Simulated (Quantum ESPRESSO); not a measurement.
**BaFeF4: parallel and opposed starts**

Wanted: the moments of BaFeF4 and the energy of each order that was tried.

Program: Quantum ESPRESSO 7.5. Level of theory: LDA with U = 4.5 eV on Fe d (ortho-atomic projectors); plane waves with GBRV 1.5 LDA potentials, no spin-orbit coupling. Results are calculated unless marked as measured.

### Step 1. Starting point

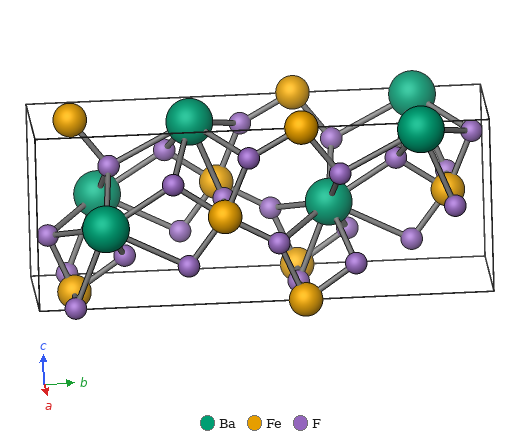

Start, viewed slightly off an axis; barium teal, iron orange, fluorine purple. This picture shows the conventional cell, with its axes. Some periodic images of atoms are drawn too.

The cell comes from the Crystallography Open Database.

### Step 2. Run 1 (ferro ++)

The signs are those of the starting moments on the seeded atoms, the atoms that are given a moment.

pw.in

```
&CONTROL
  calculation = 'scf'
  prefix = 'pwscf'
  outdir = './tmp'
  pseudo_dir = './pseudo'
  disk_io = 'nowf'
/
&SYSTEM
  ibrav = 0
  celldm(1) = 8
  nat = 12
  ntyp = 3
  ecutwfc = 40
  ecutrho = 280
  nbnd = 74
  occupations = 'smearing'
  smearing = 'fd'
  degauss = 0.00367493
  nspin = 2
  starting_magnetization(1) = 0
  starting_magnetization(2) = 0.25
  starting_magnetization(3) = 0
/
&ELECTRONS
  conv_thr = 2.4d-08
  electron_maxstep = 150
  mixing_beta = 0.3
/
ATOMIC_SPECIES
Ba    137.3270 ba_lda_v1.uspp.F.UPF
Fe     55.8450 fe_lda_v1.5.uspp.F.UPF
F      18.9984 f_lda_v1.4.uspp.F.UPF
CELL_PARAMETERS alat
   0.5007774230258   -1.7566185407224    0.0000000000000
   0.5007774230258    1.7566185407224    0.0000000000000
   0.0000000000000    0.0000000000000    1.3780827763833
ATOMIC_POSITIONS crystal
Ba      0.1507600000    0.8492400000    0.9600000000
Ba      0.8492400000    0.1507600000    0.4600000000
Fe      0.5864700000    0.4135300000    0.5011600000
Fe      0.4135300000    0.5864700000    0.0011600000
F       0.0799000000    0.9201000000    0.5074000000
F       0.9201000000    0.0799000000    0.0074000000
F       0.6690000000    0.3310000000    0.2236000000
F       0.3310000000    0.6690000000    0.7236000000
F       0.6989000000    0.3011000000    0.6990000000
F       0.3011000000    0.6989000000    0.1990000000
F       0.4689000000    0.5311000000    0.3355000000
F       0.5311000000    0.4689000000    0.8355000000
K_POINTS automatic
6 6 6 0 0 0
HUBBARD {ortho-atomic}
U Fe-3d 4.5000
```

Started as:

```sh
$ OMP_NUM_THREADS=1 mpirun -n 4 pw.x -nk 4 -in pw.in > pw.out
```

Log:

```text
Program PWSCF v.7.5 starts

     Message from routine setup:
     using ibrav=0 with symmetry is DISCOURAGED, use correct ibrav instead

     K-points division:     npool     =       4
     Subspace diagonalization in iterative solution of the eigenvalue problem:

     G-vector sticks info
     --------------------
     sticks:   dense  smooth     PW     G-vecs:    dense   smooth      PW
     Sum        2515    1437    461                98329    42401    7709

     Using Slab Decomposition

     bravais-lattice index     =            0
     lattice parameter (alat)  =       8.0000  a.u.
     unit-cell volume          =    1241.3592 (a.u.)^3
     number of atoms/cell      =           12
     number of atomic types    =            3
     number of electrons       =       108.00
     number of Kohn-Sham states=           74
     kinetic-energy cutoff     =      40.0000  Ry
     charge density cutoff     =     280.0000  Ry
     scf convergence threshold =      2.4E-08
     mixing beta               =       0.3000
     number of iterations used =            8  plain     mixing
     Exchange-correlation=  SLA  PZ   NOGX NOGC
                           (   1   1   0   0   0   0   0)
     Hubbard projectors: ortho-atomic
     Hubbard parameters of DFT+U (Dudarev formulation) in eV:
     U(Fe-3d) =  4.5000

     Internal variables: lda_plus_u =T, lda_plus_u_kind = 0

     Internal variables: orbital_resolved =F, hub_pot_fix =F, apply_U = F

     celldm(1)=   8.000000  celldm(2)=   0.000000  celldm(3)=   0.000000
     celldm(4)=   0.000000  celldm(5)=   0.000000  celldm(6)=   0.000000

     crystal axes: (cart. coord. in units of alat)
               a(1) = (   0.500777  -1.756619   0.000000 )
               a(2) = (   0.500777   1.756619   0.000000 )
               a(3) = (   0.000000   0.000000   1.378083 )

     reciprocal axes: (cart. coord. in units 2 pi/alat)
               b(1) = (  0.998448 -0.284638  0.000000 )
               b(2) = (  0.998448  0.284638 -0.000000 )
               b(3) = ( -0.000000  0.000000  0.725646 )

     PseudoPot. # 1 for Ba read from file:
     ba_lda_v1.uspp.F.UPF
     Pseudo is Ultrasoft + core correction, Zval = 10.0
     Generated by new atomic code, or converted to UPF format
     Using radial grid of  907 points,  7 beta functions with:
                l(1) =   0
                l(2) =   0
                l(3) =   1
                l(4) =   1
                l(5) =   2
                l(6) =   2
                l(7) =   3
     Q(r) pseudized with  6 coefficients,  rinner =    1.700   1.700   1.700
                                                       1.700   1.700   1.700
                                                       1.700

     PseudoPot. # 2 for Fe read from file:
     fe_lda_v1.5.uspp.F.UPF
     Pseudo is Ultrasoft + core correction, Zval = 16.0
     Generated by new atomic code, or converted to UPF format
     Using radial grid of  861 points,  6 beta functions with:
                l(1) =   0
                l(2) =   0
                l(3) =   1
                l(4) =   1
                l(5) =   2
                l(6) =   2
     Q(r) pseudized with  8 coefficients,  rinner =    1.000   1.000   1.000
                                                       1.000   1.000

     PseudoPot. # 3 for F  read from file:
     f_lda_v1.4.uspp.F.UPF
     Pseudo is Ultrasoft, Zval =  7.0
     Generated by new atomic code, or converted to UPF format
     Using radial grid of  799 points,  4 beta functions with:
                l(1) =   0
                l(2) =   0
                l(3) =   1
                l(4) =   1
     Q(r) pseudized with  8 coefficients,  rinner =    0.950   0.950   0.950

     atomic species   valence    mass     pseudopotential
     Ba               10.00   137.32700     Ba( 1.00)
     Fe               16.00    55.84500     Fe( 1.00)
     F                 7.00    18.99840     F ( 1.00)

     Starting magnetic structure
     atomic species   magnetization
     Ba              0.000
     Fe              0.250
     F               0.000

      4 Sym. Ops. (no inversion) found ( 2 have fractional translation)

   Cartesian axes

     site n.     atom                  positions (alat units)
         1        Ba     tau(   1) = (   0.5007774   1.2269629   1.3229595  )
         2        Ba     tau(   2) = (   0.5007774  -1.2269629   0.6339181  )
         3        Fe     tau(   3) = (   0.5007774  -0.3037896   0.6906400  )
         4        Fe     tau(   4) = (   0.5007774   0.3037896   0.0015986  )
         5        F      tau(   5) = (   0.5007774   1.4759109   0.6992392  )
         6        F      tau(   6) = (   0.5007774  -1.4759109   0.0101978  )
         7        F      tau(   7) = (   0.5007774  -0.5937371   0.3081393  )
         8        F      tau(   8) = (   0.5007774   0.5937371   0.9971807  )
         9        F      tau(   9) = (   0.5007774  -0.6987829   0.9632799  )
        10        F      tau(  10) = (   0.5007774   0.6987829   0.2742385  )
        11        F      tau(  11) = (   0.5007774   0.1092617   0.4623468  )
        12        F      tau(  12) = (   0.5007774  -0.1092617   1.1513882  )

     number of k points=    52  Fermi-Dirac smearing, width (Ry)=  0.0037
                       cart. coord. in units 2pi/alat
        k(    1) = (   0.0000000   0.0000000   0.0000000), wk =   0.0046296
        k(    2) = (   0.0000000   0.0000000   0.1209410), wk =   0.0092593
        k(    3) = (   0.0000000   0.0000000   0.2418819), wk =   0.0092593
        k(    4) = (   0.0000000   0.0000000  -0.3628229), wk =   0.0046296
        k(    5) = (   0.1664079   0.0474396   0.0000000), wk =   0.0185185
        [... 47 further k-points ...]

     Dense  grid:    98329 G-vectors     FFT dimensions: (  80,  80,  60)

     Smooth grid:    42401 G-vectors     FFT dimensions: (  60,  60,  48)

     Check: negative core charge=   -0.000017
     Generating pointlists ...
     new r_m :   0.2566 (alat units)  2.0525 (a.u.) for type    1
     new r_m :   0.1947 (alat units)  1.5574 (a.u.) for type    2
     new r_m :   0.1947 (alat units)  1.5574 (a.u.) for type    3

     Initial potential from superposition of free atoms

     starting charge     105.9746, renormalised to     108.0000

     negative rho (up, down):  1.007E-01 1.007E-01

     STARTING HUBBARD OCCUPATIONS:

     =================== HUBBARD OCCUPATIONS ===================
     ------------------------ ATOM    3 ------------------------
     Tr[ns(  3)] (up, down, total) =   5.00000  0.00000  5.00000
     Atomic magnetic moment for atom   3 =   5.00000
     [... lines left out ...]
     ------------------------ ATOM    4 ------------------------
     Tr[ns(  4)] (up, down, total) =   5.00000  0.00000  5.00000
     Atomic magnetic moment for atom   4 =   5.00000
     [... lines left out ...]
     Number of occupied Hubbard levels =   10.0000

     Atomic wfc used for Hubbard projectors are orthogonalized

     Starting wfcs are   84 randomized atomic wfcs

     Self-consistent Calculation

     iteration #  1     ecut=    40.00 Ry     beta= 0.30
     Davidson diagonalization with overlap
     ethr =  1.00E-02,  avg # of iterations =  3.5

     =================== HUBBARD OCCUPATIONS ===================
     ------------------------ ATOM    3 ------------------------
     Tr[ns(  3)] (up, down, total) =   4.98246  1.22920  6.21167
     Atomic magnetic moment for atom   3 =   3.75326
     [... lines left out ...]
     ------------------------ ATOM    4 ------------------------
     Tr[ns(  4)] (up, down, total) =   4.98246  1.22920  6.21167
     Atomic magnetic moment for atom   4 =   3.75326
     [... lines left out ...]
     Number of occupied Hubbard levels =   12.4233

     Threshold (ethr) on eigenvalues was too large:
     Diagonalizing with lowered threshold

     Davidson diagonalization with overlap
     ethr =  4.42E-04,  avg # of iterations =  3.4

     negative rho (up, down):  9.758E-02 9.758E-02

     total energy              =   -1030.68040883 Ry
     estimated scf accuracy    <       0.47239304 Ry

     total magnetization       =     8.00 Bohr mag/cell
     absolute magnetization    =     8.01 Bohr mag/cell

     iteration #  2     ecut=    40.00 Ry     beta= 0.30
     Davidson diagonalization with overlap
     ethr =  4.37E-04,  avg # of iterations =  4.4

     negative rho (up, down):  9.613E-02 9.612E-02

     total energy              =   -1030.80067491 Ry
     estimated scf accuracy    <       0.28768163 Ry

     total magnetization       =     8.00 Bohr mag/cell
     absolute magnetization    =     8.02 Bohr mag/cell

     iteration #  3     ecut=    40.00 Ry     beta= 0.30
     Davidson diagonalization with overlap
     ethr =  2.66E-04,  avg # of iterations =  3.3

     negative rho (up, down):  9.351E-02 9.353E-02

     total energy              =   -1030.85246352 Ry
     estimated scf accuracy    <       0.15795236 Ry

     total magnetization       =     8.00 Bohr mag/cell
     absolute magnetization    =     8.02 Bohr mag/cell

     [... further iterations left out ...]

     iteration # 21     ecut=    40.00 Ry     beta= 0.30
     Davidson diagonalization with overlap
     ethr =  2.30E-09,  avg # of iterations =  4.0

     negative rho (up, down):  9.219E-02 9.221E-02

     total energy              =   -1030.86735123 Ry
     estimated scf accuracy    <       0.00001887 Ry

     total magnetization       =     8.00 Bohr mag/cell
     absolute magnetization    =     8.03 Bohr mag/cell

     iteration # 22     ecut=    40.00 Ry     beta= 0.30
     Davidson diagonalization with overlap
     ethr =  2.30E-09,  avg # of iterations =  3.5

     negative rho (up, down):  9.219E-02 9.221E-02

     total energy              =   -1030.86750898 Ry
     estimated scf accuracy    <       0.00000085 Ry

     total magnetization       =     8.00 Bohr mag/cell
     absolute magnetization    =     8.03 Bohr mag/cell

     iteration # 23     ecut=    40.00 Ry     beta= 0.30
     Davidson diagonalization with overlap
     ethr =  7.85E-10,  avg # of iterations =  3.3

     negative rho (up, down):  9.219E-02 9.221E-02

     total energy              =   -1030.86751583 Ry
     estimated scf accuracy    <       0.00000012 Ry

     total magnetization       =     8.00 Bohr mag/cell
     absolute magnetization    =     8.03 Bohr mag/cell

     iteration # 24     ecut=    40.00 Ry     beta= 0.30
     Davidson diagonalization with overlap
     ethr =  1.07E-10,  avg # of iterations =  3.5

     negative rho (up, down):  9.219E-02 9.221E-02

     Magnetic moment per site  (integrated on atomic sphere of radius R)
     atom   1 (R=0.257)  charge=  6.2602  magn=  0.0006
     atom   2 (R=0.257)  charge=  6.2602  magn=  0.0006
     atom   3 (R=0.195)  charge= 13.1857  magn=  3.4200
     atom   4 (R=0.195)  charge= 13.1857  magn=  3.4200
     atom   5 (R=0.195)  charge=  6.4641  magn=  0.0489
     atom   6 (R=0.195)  charge=  6.4641  magn=  0.0489
     atom   7 (R=0.195)  charge=  6.4811  magn=  0.0335
     atom   8 (R=0.195)  charge=  6.4811  magn=  0.0335
     atom   9 (R=0.195)  charge=  6.4893  magn=  0.0373
     atom  10 (R=0.195)  charge=  6.4893  magn=  0.0373
     atom  11 (R=0.195)  charge=  6.4909  magn=  0.0599
     atom  12 (R=0.195)  charge=  6.4909  magn=  0.0599

     End of self-consistent calculation

     =================== HUBBARD OCCUPATIONS ===================
     ------------------------ ATOM    3 ------------------------
     Tr[ns(  3)] (up, down, total) =   4.96248  1.16680  6.12928
     Atomic magnetic moment for atom   3 =   3.79568
     [... lines left out ...]
     ------------------------ ATOM    4 ------------------------
     Tr[ns(  4)] (up, down, total) =   4.96248  1.16680  6.12928
     Atomic magnetic moment for atom   4 =   3.79568
     [... lines left out ...]
     Number of occupied Hubbard levels =   12.2586

     Number of k-points >= 100: set verbosity='high' to print the bands.

     the Fermi energy is     8.2025 ev

!    total energy              =   -1030.86752180 Ry
     estimated scf accuracy    <          3.1E-09 Ry
     smearing contrib. (-TS)   =      -0.00000000 Ry
     internal energy E=F+TS    =   -1030.86752180 Ry

     The total energy is F=E-TS. E is the sum of the following terms:
     one-electron contribution =    -649.65841287 Ry
     hartree contribution      =     379.58456919 Ry
     xc contribution           =    -186.80390876 Ry
     ewald contribution        =    -574.07218331 Ry
     Hubbard energy            =       0.08241396 Ry

     total magnetization       =     8.00 Bohr mag/cell
     absolute magnetization    =     8.03 Bohr mag/cell

     convergence has been achieved in  24 iterations

=------------------------------------------------------------------------------=
   JOB DONE.
=------------------------------------------------------------------------------=
```

Run time: 8.7 min. Hardware: 4 MPI ranks of Intel Xeon Platinum 8488C (Sapphire Rapids), shared host; peak memory 1.9 GiB.

Spin moment in the atom's sphere by atom:

```csv
atom,spin moment in the atom's sphere (μB)
Ba1,0.00
Ba2,0.00
Fe3,3.42
Fe4,3.42
F5,0.05
F6,0.05
F7,0.03
F8,0.03
F9,0.04
F10,0.04
F11,0.06
F12,0.06
```

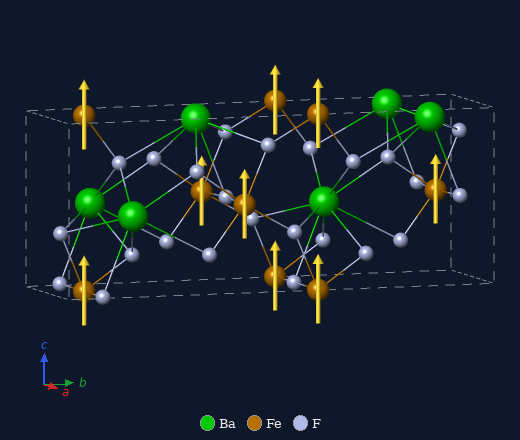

Spin moment in the atom's sphere as arrows, the longest 3.42 μB. Up and down stand for the sign. Arrows give size and sign along the axis of quantisation, drawn up and down the page. Some periodic images of atoms are drawn too.

Read from the output:

```
smearing term TS       : 2.91e-13 eV
magnetization          : 8 μB
absolute magnetization : 8.026 μB
final state            : ferromagnetic
```

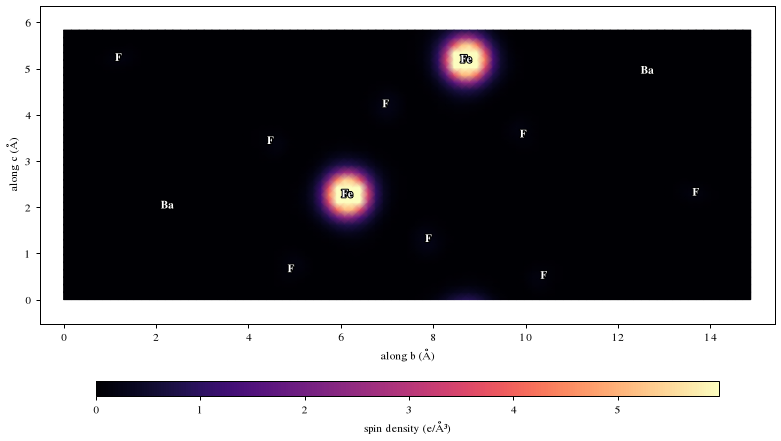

Spin density in the bc plane of the conventional cell at fractional x = 0.000, with atoms of Ba and Fe and F within 0.2 Å of it. The map starts off the cell's origin, so that atoms lie inside it.

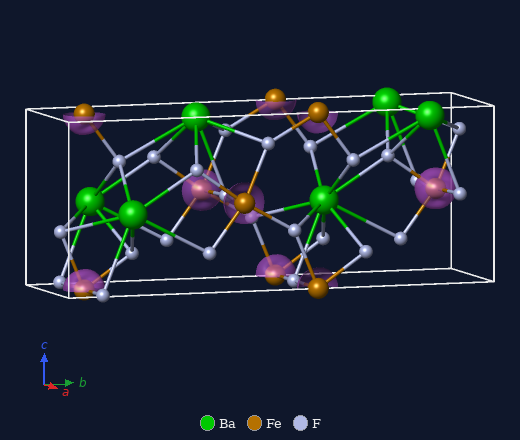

Surface of spin density = 0.67 e/Å³, which holds about 70 % of the integral of its size.

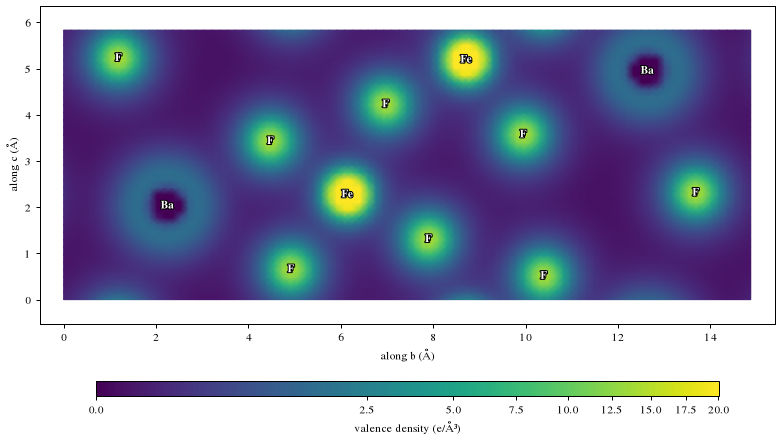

Valence density in the bc plane of the conventional cell at fractional x = 0.000, with atoms of Ba and Fe and F within 0.2 Å of it. It is the smooth field of the valence electrons, not physical close to the nuclei. The map starts off the cell's origin, so that atoms lie inside it. The colour scale is stretched toward low values.

(Part 1 of 2 ends here.)

[Logs and program files are shortened in this print: banners, set-up blocks, solver, clock and traceback lines can be left out without a mark of their own.]

[Logs are printed without paths, hosts, clocks, repeated set-up lines and the standing remarks that a program may print on its own settings, such as how far it seeks lower states.]

[Hosts, paths, dates, database ids (printed as entryN), source tags and the programs' standing remarks are cut or masked in the printed files.]

[Where a cell is said to come from a database of computed structures, the database is the Materials Project.]
